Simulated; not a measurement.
**W₄N: geometry relaxation (part 1 of 2)**

The run: geometry relaxation of W₄N (slab, 5 atoms in the cell). Method and program: DFT LDA, scalar-relativistic, plane waves, PAW, PAW set soft_1, no spin polarisation.

The structure derives from an entry of the Crystallography Open Database. The input holds or restrains some coordinates. Forces given for the steps count only the free coordinates. Figures and captions count atoms from 1; the log counts them from 0 in places.

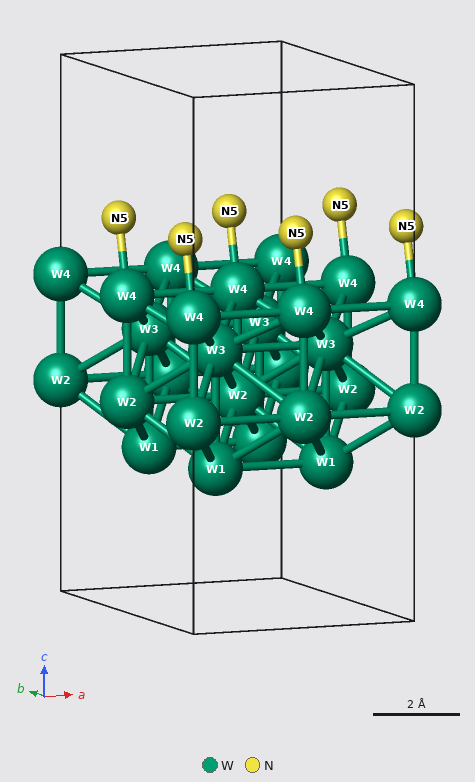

**Figure 1.** The starting structure (ball-and-stick view of the 2 × 2 repeat of the cell, with the vacuum cut short, seen slightly off an axis; atoms are numbered from 1 in the order of the input). An atom can appear more than once, as a periodic image. Near neighbours in the periodic cell (some may lie outside the picture): W has 7 W at 2.80 to 2.81 Å; W has 11 W at 2.50 to 2.81 Å; W has 1 N at 1.85 Å and 7 W at 2.50 to 2.81 Å; N has 1 W at 1.85 Å.

**Input**
```yaml
crystal:
  lattice:
    - [2.8093052383, 0.0, 0.0]
    - [0.0, 3.9729575688, 0.0]
    - [0.0, 0.0, 19.4074369602]
  atoms:
    - { symbol: W, position: [0.5, 0.5, 0.2061065564] }
    - { symbol: W, position: [0.0, 0.0, 0.2784835849] }
    - { symbol: W, position: [0.5, 0.5, 0.3501454747] }
    - { symbol: W, position: [0.0, 0.0, 0.4074436504] }
    - { symbol: "N", position: [0.0, 0.125, 0.499161068] }
basis:
  ecutwfc: 420
kpoints:
  mp_grid: { grid: [9, 7, 1] }
hamiltonian:
  xc: lda
  pseudopotentials: { kind: paw, paw: { folder: soft_1 } }
scf:
  occupations: { method: gaussian, width: 0.1 }
output:
  forces: true
  eigenvalues: true
  write_density: true
  write_potential: true
  elf: true
  volumetric_format: npy
relax:
  adjacent_minimum: "off"
  f_tol: 0.025
  max_steps: 16
  constraints: [{ sites: [0, 1, 2, 3] }, { sites: [4], fix: xy }]
efield:
  axis: 3
  dipole_correction: true
  ramp_width: 0.04
```

Run on 2 threads of Intel Xeon @ 2.50GHz (Skylake/Cascade Lake), 192 GiB of memory available, shared host.

Launch command:
```bash
dft run input.yaml --threads 2 --pin off --max-ram 6144MiB --backend cpu --events-out ev --progress --plain --runs-dir out
```

**The program's output**
```
Warning: [file] the record states the generating functional pbe (its physics header spells it `PBE`), which answers neither for hamiltonian.xc's functional nor for the lda family's — results may be inconsistent (PPs are generated against a specific XC)
Warning: [file] the record states the generating functional pbe (its physics header spells it `PBE`), which answers neither for hamiltonian.xc's functional nor for the lda family's — results may be inconsistent (PPs are generated against a specific XC)
Engine: dft, x86_64-unknown-linux-gnu
Pseudopotentials: kind: paw
Pseudopotential: W, paw, valence charge 14, recommended cutoff 420 eV (normal), [file]
Pseudopotential: N, paw, valence charge 5, recommended cutoff 420 eV (normal), [file]
Functional definition: SPW92
  exchange = slater_x
  correlation = pw_c
Crystal: 5 atoms, lattice volume = 216.611 Å³
Basis set: ecut = 420 eV, 4249 PW (Γ)
Bands: 37, of which v1, the nominal top of the filled ones, is band 31 counted from 1 (30 counted from 0)
Symmetry: 2 space group operations
Space group: Pm (ITA 6), of the structure as read, at distance tolerance 6.0e-5 Å
k-points: 20 of 63 (time reversal used)
Non-local potential: W, projectors of the file, l = 0: 3, l = 1: 2, l = 2: 2, l = 3: 1
Non-local potential: N, projectors of the file, l = 0: 2, l = 1: 2, l = 2: 1
PAW form: soft (Blöchl's): semilocal exchange-correlation on the pseudo side does not see the compensation charge
PAW frozen core: W, regenerated for the run's functional, and the local potential with it (the file was generated under x = pbe(κ = 0.804, μ = 0.2195149727645171), c = pbe(β = 0.06672455060314922))
PAW frozen core: N, regenerated for the run's functional, and the local potential with it (the file was generated under x = pbe(κ = 0.804, μ = 0.2195149727645171), c = pbe(β = 0.06672455060314922))
PAW one-centre angular grid: W, 590 points (default); XC on 64 Gauss nodes
PAW one-centre angular grid: N, 110 points (default); XC on 64 Gauss nodes
Initial density: superposition of atomic densities (neutral atoms: chi_scale 0, normalization atom)
Initial wavefunctions: pseudopotential atomic-orbital guess
Functional: x = slater, c = lda
SCF iter   1: F=—  HF=-40891.973050 eV  |F-HF|=—  |Δ(HF+E_count)|=         —  Δρ=6.27e-2  dr2=5.91e1  ethr=3.10e-3  p=-0.000 e·Å  D=-3.72e-7 V/Å  ΔV_dip=0.00 eV  dr2_dipole=2.54e1  V_vac-E_F(+/−)=8.04/8.04 eV  ⟨swp⟩=9.1  Hψ=3936  notcnv=0
efield: sawtooth ramp at fractional position 0.8326 (placed from the atoms, in the widest stretch of the axis that holds none; the zero of the levels goes with the place), width 0.0400; the density the first Hamiltonian is built on has a dipole p = -0.000 e·Å; the dipole correction subtracts the counter field D = -3.72e-7 V/Å, which shifts the + side's vacuum level by +0.00 eV against the − side's; the planar-averaged density in the ramp window peaks in size at 5.1e-7 e/Å³
preconditioner: auto → LDOS  [metal: Δε(μ)=0.022 eV  Ē_g=5.414 eV  σ=0.100 eV  W_gap=0.12  n_scr=30 (ndim 8)  ℏωp=13.6 eV  f_vac=0.556  D(μ)=3.97/eV (n_scr^D=20)  β→1.0]
SCF iter   2: F=—  HF=-40892.809593 eV  |F-HF|=—  |Δ(HF+E_count)|=   8.37e-1  Δρ=7.62e-2  dr2=1.14e2  ethr=3.10e-3  p=-0.479 e·Å  D=-4.00e-1 V/Å  ΔV_dip=7.76 eV  dr2_dipole=5.67e1  V_vac-E_F(+/−)=8.78/1.01 eV  ⟨swp⟩=6.0  Hψ=2182  notcnv=0  defer=31
SCF iter   3: F=—  HF=-40888.161198 eV  |F-HF|=—  |Δ(HF+E_count)|=    4.65e0  Δρ=1.63e-2  dr2=1.84e0  ethr=3.10e-3  p=-0.225 e·Å  D=-1.88e-1 V/Å  ΔV_dip=3.65 eV  dr2_dipole=5.42e-1  V_vac-E_F(+/−)=8.13/4.48 eV  ⟨swp⟩=5.0  Hψ=1924  notcnv=0  defer=24
SCF iter   4: F=—  HF=-40888.065830 eV  |F-HF|=—  |Δ(HF+E_count)|=   9.54e-2  Δρ=3.39e-3  dr2=1.11e-1  ethr=3.02e-3  p=-0.216 e·Å  D=-1.80e-1 V/Å  ΔV_dip=3.50 eV  dr2_dipole=2.86e-2  V_vac-E_F(+/−)=8.08/4.58 eV  ⟨swp⟩=2.3  Hψ=986  notcnv=0  defer=22
SCF iter   5: F=—  HF=-40888.056964 eV  |F-HF|=—  |Δ(HF+E_count)|=   8.87e-3  Δρ=1.73e-3  dr2=3.38e-2  ethr=1.83e-4  p=-0.225 e·Å  D=-1.88e-1 V/Å  ΔV_dip=3.65 eV  dr2_dipole=1.30e-2  V_vac-E_F(+/−)=8.04/4.39 eV  ⟨swp⟩=2.2  Hψ=1140  notcnv=0  defer=22
SCF iter   6: F=—  HF=-40888.056878 eV  |F-HF|=—  |Δ(HF+E_count)|=   8.57e-5  Δρ=9.02e-4  dr2=9.15e-3  ethr=5.54e-5  p=-0.226 e·Å  D=-1.89e-1 V/Å  ΔV_dip=3.66 eV  dr2_dipole=3.57e-3  V_vac-E_F(+/−)=8.03/4.36 eV  ⟨swp⟩=1.9  Hψ=881  notcnv=0  defer=20
SCF iter   7: F=—  HF=-40888.056701 eV  |F-HF|=—  |Δ(HF+E_count)|=   1.78e-4  Δρ=2.72e-4  dr2=4.41e-4  ethr=1.50e-5  p=-0.226 e·Å  D=-1.89e-1 V/Å  ΔV_dip=3.66 eV  dr2_dipole=1.80e-4  V_vac-E_F(+/−)=8.01/4.35 eV  ⟨swp⟩=1.8  Hψ=895  notcnv=0  defer=20
SCF iter   8: F=—  HF=-40888.056701 eV  |F-HF|=—  |Δ(HF+E_count)|=   5.04e-7  Δρ=6.91e-5  dr2=3.02e-5  ethr=7.24e-7  p=-0.226 e·Å  D=-1.89e-1 V/Å  ΔV_dip=3.66 eV  dr2_dipole=4.16e-6  V_vac-E_F(+/−)=8.01/4.35 eV  ⟨swp⟩=2.0  Hψ=1027  notcnv=0  defer=20
SCF iter   9: F=-40888.056701 eV  HF=-40888.056701 eV  |F-HF|=2.19e-7  |Δ(HF+E_count)|=   1.55e-7  Δρ=2.01e-5  dr2=9.65e-7  ethr=2.56e-8  p=-0.226 e·Å  D=-1.89e-1 V/Å  ΔV_dip=3.66 eV  dr2_dipole=6.20e-8  V_vac-E_F(+/−)=8.01/4.34 eV  ⟨swp⟩=22.9  Hψ=8233  notcnv=0
SCF 1 converged in 9 iterations: F = -40888.056701 eV  dr2 = 9.65e-7
  greatest PAW one-centre occupation: 0.999 electrons in one spin orbital (limit 2), on the W atom at site 3 (counted from 0), in its partial waves of l = 0
relax step   1: F+E_penalty+E_count = -40888.05670138 eV  Δ(F+E_penalty+E_count) = +0.000e0 eV  max|allowed force component| = 3.360e0 eV/Å  Δτ_max = 0.0000 Å  (9 SCF iters, dr2 threshold 1.56e-5 eV, accepted)
Initial density: handed on by an earlier stage of this run
Initial wavefunctions: those handed on with the density
iter 1 solved again at ethr=1.62e-3 eV; its pass at ethr=3.10e-3 eV (dr2=9.90e-1 eV) is discarded
SCF iter   1: F=—  HF=-40888.345853 eV  |F-HF|=—  |Δ(HF+E_count)|=         —  Δρ=1.11e-2  dr2=1.01e0  ethr=1.62e-3  p=-0.226 e·Å  D=-1.89e-1 V/Å  ΔV_dip=3.66 eV  dr2_dipole=3.21e-1  V_vac-E_F(+/−)=8.07/4.41 eV  ⟨swp⟩=1.0  Hψ=2499  notcnv=0  defer=21
efield: sawtooth ramp at fractional position 0.8326 (handed on by an earlier solve), width 0.0400; the density the first Hamiltonian is built on has a dipole p = -0.226 e·Å; the dipole correction subtracts the counter field D = -1.89e-1 V/Å, which shifts the + side's vacuum level by +3.66 eV against the − side's; the planar-averaged density in the ramp window peaks in size at 2.0e-6 e/Å³
preconditioner: auto → LDOS  [metal: Δε(μ)=0.020 eV  Ē_g=4.878 eV  σ=0.100 eV  W_gap=0.11  n_scr=30 (ndim 8)  ℏωp=13.6 eV  f_vac=0.569  D(μ)=5.45/eV (n_scr^D=30)  β→1.0]
SCF iter   2: F=—  HF=-40888.299612 eV  |F-HF|=—  |Δ(HF+E_count)|=   4.62e-2  Δρ=3.27e-3  dr2=3.14e-2  ethr=1.62e-3  p=-0.220 e·Å  D=-1.84e-1 V/Å  ΔV_dip=3.57 eV  dr2_dipole=1.79e-3  V_vac-E_F(+/−)=7.92/4.36 eV  ⟨swp⟩=2.0  Hψ=1014  notcnv=0  defer=21
SCF iter   3: F=—  HF=-40888.295505 eV  |F-HF|=—  |Δ(HF+E_count)|=   4.11e-3  Δρ=1.91e-3  dr2=2.75e-2  ethr=5.15e-5  p=-0.223 e·Å  D=-1.86e-1 V/Å  ΔV_dip=3.61 eV  dr2_dipole=5.01e-3  V_vac-E_F(+/−)=7.95/4.35 eV  ⟨swp⟩=3.0  Hψ=1674  notcnv=0  defer=22
SCF iter   4: F=—  HF=-40888.293103 eV  |F-HF|=—  |Δ(HF+E_count)|=   2.40e-3  Δρ=9.66e-4  dr2=7.31e-3  ethr=4.50e-5  p=-0.222 e·Å  D=-1.86e-1 V/Å  ΔV_dip=3.61 eV  dr2_dipole=1.71e-3  V_vac-E_F(+/−)=7.95/4.34 eV  ⟨swp⟩=1.1  Hψ=720  notcnv=0  defer=22
SCF iter   5: F=—  HF=-40888.292774 eV  |F-HF|=—  |Δ(HF+E_count)|=   3.29e-4  Δρ=1.96e-4  dr2=2.22e-4  ethr=1.20e-5  p=-0.222 e·Å  D=-1.85e-1 V/Å  ΔV_dip=3.60 eV  dr2_dipole=4.34e-5  V_vac-E_F(+/−)=7.93/4.33 eV  ⟨swp⟩=2.2  Hψ=971  notcnv=0  defer=22
SCF iter   6: F=-40888.292785 eV  HF=-40888.292786 eV  |F-HF|=1.65e-6  |Δ(HF+E_count)|=   1.26e-5  Δρ=4.21e-5  dr2=4.51e-6  ethr=1.64e-7  p=-0.221 e·Å  D=-1.85e-1 V/Å  ΔV_dip=3.59 eV  dr2_dipole=2.73e-9  V_vac-E_F(+/−)=7.92/4.33 eV  ⟨swp⟩=20.2  Hψ=8369  notcnv=0
SCF 2 converged in 6 iterations: F = -40888.292785 eV  dr2 = 4.51e-6
relax step   2: F+E_penalty+E_count = -40888.29278455 eV  Δ(F+E_penalty+E_count) = -2.361e-1 eV  max|allowed force component| = 1.212e0 eV/Å  Δτ_max = 0.0985 Å  (6 SCF iters, dr2 threshold 1.00e-4 eV, accepted)
iter 1 solved again at ethr=2.62e-4 eV; its pass at ethr=3.10e-3 eV (dr2=1.60e-1 eV) is discarded
SCF iter   1: F=—  HF=-40888.325434 eV  |F-HF|=—  |Δ(HF+E_count)|=         —  Δρ=4.61e-3  dr2=1.55e-1  ethr=2.62e-4  p=-0.221 e·Å  D=-1.85e-1 V/Å  ΔV_dip=3.59 eV  dr2_dipole=4.58e-2  V_vac-E_F(+/−)=7.95/4.36 eV  ⟨swp⟩=1.6  Hψ=2080  notcnv=0  defer=22
efield: sawtooth ramp at fractional position 0.8326 (handed on by an earlier solve), width 0.0400; the density the first Hamiltonian is built on has a dipole p = -0.221 e·Å; the dipole correction subtracts the counter field D = -1.85e-1 V/Å, which shifts the + side's vacuum level by +3.59 eV against the − side's; the planar-averaged density in the ramp window peaks in size at 2.6e-6 e/Å³
preconditioner: auto → LDOS  [metal: Δε(μ)=0.029 eV  Ē_g=4.906 eV  σ=0.100 eV  W_gap=0.16  n_scr=30 (ndim 8)  ℏωp=13.6 eV  f_vac=0.571  D(μ)=5.34/eV (n_scr^D=30)  β→1.0]
SCF iter   2: F=—  HF=-40888.315205 eV  |F-HF|=—  |Δ(HF+E_count)|=   1.02e-2  Δρ=1.47e-3  dr2=4.44e-3  ethr=2.55e-4  p=-0.217 e·Å  D=-1.82e-1 V/Å  ΔV_dip=3.52 eV  dr2_dipole=1.26e-5  V_vac-E_F(+/−)=7.86/4.34 eV  ⟨swp⟩=2.0  Hψ=990  notcnv=0  defer=22
SCF iter   3: F=—  HF=-40888.314808 eV  |F-HF|=—  |Δ(HF+E_count)|=   3.97e-4  Δρ=8.17e-4  dr2=3.89e-3  ethr=7.27e-6  p=-0.218 e·Å  D=-1.83e-1 V/Å  ΔV_dip=3.54 eV  dr2_dipole=4.30e-4  V_vac-E_F(+/−)=7.87/4.33 eV  ⟨swp⟩=3.0  Hψ=1552  notcnv=0  defer=22
SCF iter   4: F=—  HF=-40888.314321 eV  |F-HF|=—  |Δ(HF+E_count)|=   4.88e-4  Δρ=3.86e-4  dr2=9.62e-4  ethr=6.38e-6  p=-0.218 e·Å  D=-1.82e-1 V/Å  ΔV_dip=3.53 eV  dr2_dipole=1.83e-4  V_vac-E_F(+/−)=7.86/4.33 eV  ⟨swp⟩=2.2  Hψ=1059  notcnv=0  defer=22
SCF iter   5: F=—  HF=-40888.314213 eV  |F-HF|=—  |Δ(HF+E_count)|=   1.07e-4  Δρ=1.02e-4  dr2=6.68e-5  ethr=1.58e-6  p=-0.217 e·Å  D=-1.82e-1 V/Å  ΔV_dip=3.53 eV  dr2_dipole=1.19e-5  V_vac-E_F(+/−)=7.85/4.33 eV  ⟨swp⟩=2.2  Hψ=976  notcnv=0  defer=22
SCF iter   6: F=-40888.314205 eV  HF=-40888.314206 eV  |F-HF|=9.10e-7  |Δ(HF+E_count)|=   7.21e-6  Δρ=1.94e-5  dr2=1.42e-6  ethr=1.09e-7  p=-0.217 e·Å  D=-1.82e-1 V/Å  ΔV_dip=3.52 eV  dr2_dipole=6.34e-9  V_vac-E_F(+/−)=7.85/4.33 eV  ⟨swp⟩=21.1  Hψ=8080  notcnv=0
SCF 3 converged in 6 iterations: F = -40888.314205 eV  dr2 = 1.42e-6
  Residual-converged pass: ⟨swp⟩=1.0  Hψ=820  notcnv=0  max |occ|·‖R‖ = 7.0e-9 eV (tolerance 1.0e-8 eV)  dr2=1.42e-6  dr2_onsite=8.98e-9  max |Δocc| = 2.0e-10
relax step   3: F+E_penalty+E_count = -40888.31420505 eV  Δ(F+E_penalty+E_count) = -2.142e-2 eV  max|allowed force component| = 3.772e-1 eV/Å  Δτ_max = 0.0475 Å  (6 SCF iters, dr2 threshold 9.19e-5 eV, accepted)
SCF iter   1: F=—  HF=-40888.316491 eV  |F-HF|=—  |Δ(HF+E_count)|=         —  Δρ=1.01e-3  dr2=6.93e-3  ethr=1.18e-4  p=-0.217 e·Å  D=-1.82e-1 V/Å  ΔV_dip=3.52 eV  dr2_dipole=1.92e-3  V_vac-E_F(+/−)=7.84/4.32 eV  ⟨swp⟩=1.2  Hψ=1066  notcnv=0
efield: sawtooth ramp at fractional position 0.8326 (handed on by an earlier solve), width 0.0400; the density the first Hamiltonian is built on has a dipole p = -0.217 e·Å; the dipole correction subtracts the counter field D = -1.82e-1 V/Å, which shifts the + side's vacuum level by +3.52 eV against the − side's; the planar-averaged density in the ramp window peaks in size at 2.5e-6 e/Å³
preconditioner: auto → LDOS  [metal: Δε(μ)=0.034 eV  Ē_g=4.870 eV  σ=0.100 eV  W_gap=0.19  n_scr=30 (ndim 8)  ℏωp=13.6 eV  f_vac=0.572  D(μ)=5.46/eV (n_scr^D=30)  β→1.0]
SCF iter   2: F=—  HF=-40888.316130 eV  |F-HF|=—  |Δ(HF+E_count)|=   3.62e-4  Δρ=2.95e-4  dr2=1.75e-4  ethr=1.14e-5  p=-0.219 e·Å  D=-1.83e-1 V/Å  ΔV_dip=3.55 eV  dr2_dipole=7.34e-6  V_vac-E_F(+/−)=7.87/4.32 eV  ⟨swp⟩=2.0  Hψ=1147  notcnv=0
SCF iter   3: F=—  HF=-40888.316150 eV  |F-HF|=—  |Δ(HF+E_count)|=   2.02e-5  Δρ=1.61e-4  dr2=1.25e-4  ethr=2.87e-7  p=-0.218 e·Å  D=-1.82e-1 V/Å  ΔV_dip=3.54 eV  dr2_dipole=1.40e-5  V_vac-E_F(+/−)=7.86/4.32 eV  ⟨swp⟩=3.0  Hψ=1551  notcnv=0
SCF iter   4: F=-40888.316124 eV  HF=-40888.316126 eV  |F-HF|=2.26e-6  |Δ(HF+E_count)|=   2.39e-5  Δρ=2.89e-5  dr2=5.16e-6  ethr=2.26e-8  p=-0.218 e·Å  D=-1.82e-1 V/Å  ΔV_dip=3.54 eV  dr2_dipole=7.46e-7  V_vac-E_F(+/−)=7.86/4.33 eV  ⟨swp⟩=17.6  Hψ=8031  notcnv=0
SCF 4 converged in 4 iterations: F = -40888.316124 eV  dr2 = 5.16e-6
relax step   4: F+E_penalty+E_count = -40888.31612361 eV  Δ(F+E_penalty+E_count) = -1.919e-3 eV  max|allowed force component| = 1.376e-3 eV/Å  Δτ_max = 0.0102 Å  (4 SCF iters, dr2 threshold 1.38e-5 eV, accepted)
iter 1 solved again at ethr=8.46e-9 eV; its pass at ethr=3.10e-3 eV (dr2=5.16e-6 eV) is discarded
SCF iter   1: F=—  HF=-40888.316126 eV  |F-HF|=—  |Δ(HF+E_count)|=         —  Δρ=2.89e-5  dr2=5.16e-6  ethr=8.46e-9  p=-0.218 e·Å  D=-1.82e-1 V/Å  ΔV_dip=3.54 eV  dr2_dipole=7.46e-7  V_vac-E_F(+/−)=7.86/4.33 eV  ⟨swp⟩=1.0  Hψ=1960  notcnv=0
efield: sawtooth ramp at fractional position 0.8326 (handed on by an earlier solve), width 0.0400; the density the first Hamiltonian is built on has a dipole p = -0.218 e·Å; the dipole correction subtracts the counter field D = -1.82e-1 V/Å, which shifts the + side's vacuum level by +3.54 eV against the − side's; the planar-averaged density in the ramp window peaks in size at 2.4e-6 e/Å³
preconditioner: auto → LDOS  [metal: Δε(μ)=0.032 eV  Ē_g=4.874 eV  σ=0.100 eV  W_gap=0.18  n_scr=30 (ndim 8)  ℏωp=13.6 eV  f_vac=0.572  D(μ)=5.45/eV (n_scr^D=30)  β→1.0]
SCF iter   2: F=—  HF=-40888.316129 eV  |F-HF|=—  |Δ(HF+E_count)|=   3.08e-6  Δρ=2.52e-5  dr2=4.06e-6  ethr=8.46e-9  p=-0.218 e·Å  D=-1.82e-1 V/Å  ΔV_dip=3.54 eV  dr2_dipole=7.26e-8  V_vac-E_F(+/−)=7.86/4.33 eV  ⟨swp⟩=2.0  Hψ=1196  notcnv=0
SCF iter   3: F=—  HF=-40888.316128 eV  |F-HF|=—  |Δ(HF+E_count)|=   7.27e-7  Δρ=6.31e-6  dr2=2.81e-7  ethr=6.66e-9  p=-0.218 e·Å  D=-1.82e-1 V/Å  ΔV_dip=3.54 eV  dr2_dipole=5.35e-8  V_vac-E_F(+/−)=7.86/4.33 eV  ⟨swp⟩=2.0  Hψ=1062  notcnv=0
SCF iter   4: F=-40888.316128 eV  HF=-40888.316128 eV  |F-HF|=1.32e-8  |Δ(HF+E_count)|=   2.13e-7  Δρ=1.27e-6  dr2=1.36e-8  ethr=1.64e-10  p=-0.218 e·Å  D=-1.82e-1 V/Å  ΔV_dip=3.54 eV  dr2_dipole=5.52e-9  V_vac-E_F(+/−)=7.86/4.33 eV  ⟨swp⟩=13.0  Hψ=6202  notcnv=0
SCF 5 converged in 4 iterations: F = -40888.316128 eV  dr2 = 1.36e-8
relax step   5: F+E_penalty+E_count = -40888.31612842 eV  Δ(F+E_penalty+E_count) = -4.807e-6 eV  max|allowed force component| = 6.438e-5 eV/Å  Δτ_max = 0.0000 Å  (4 SCF iters, accepted)
```

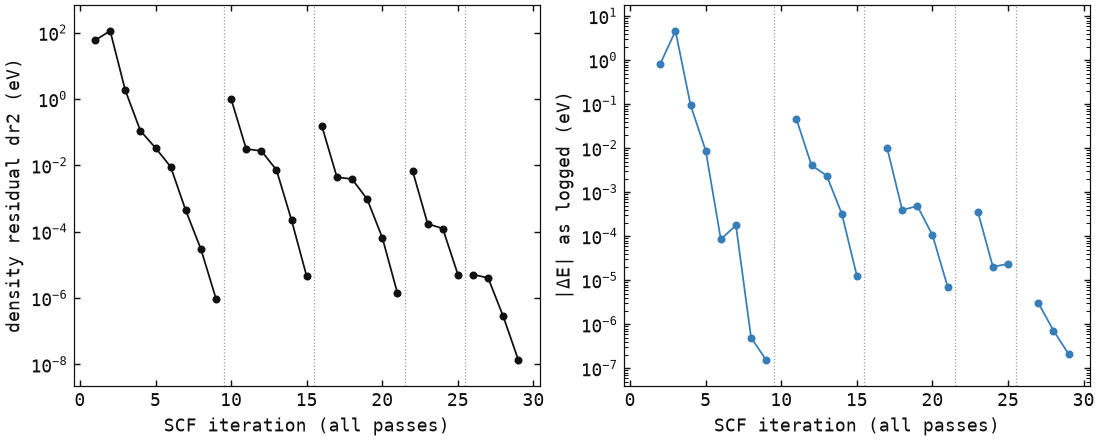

**Figure 2.** Convergence of the self-consistent field: density residual dr2 and size of the energy change against the SCF iteration. The dotted lines part the SCF passes of the relaxation: geometry steps, rejected trials and re-solves on a re-selected basis. The 5 passes take 4 to 9 iterations each, 29 in all.

Cost: the LDA relaxation behind this (5 atoms in its input) needed 53 s of wall time on 2 threads of Intel Xeon Platinum 8259CL (Skylake/Cascade Lake). The machine was shared, so the time is rough. The program was a development build.
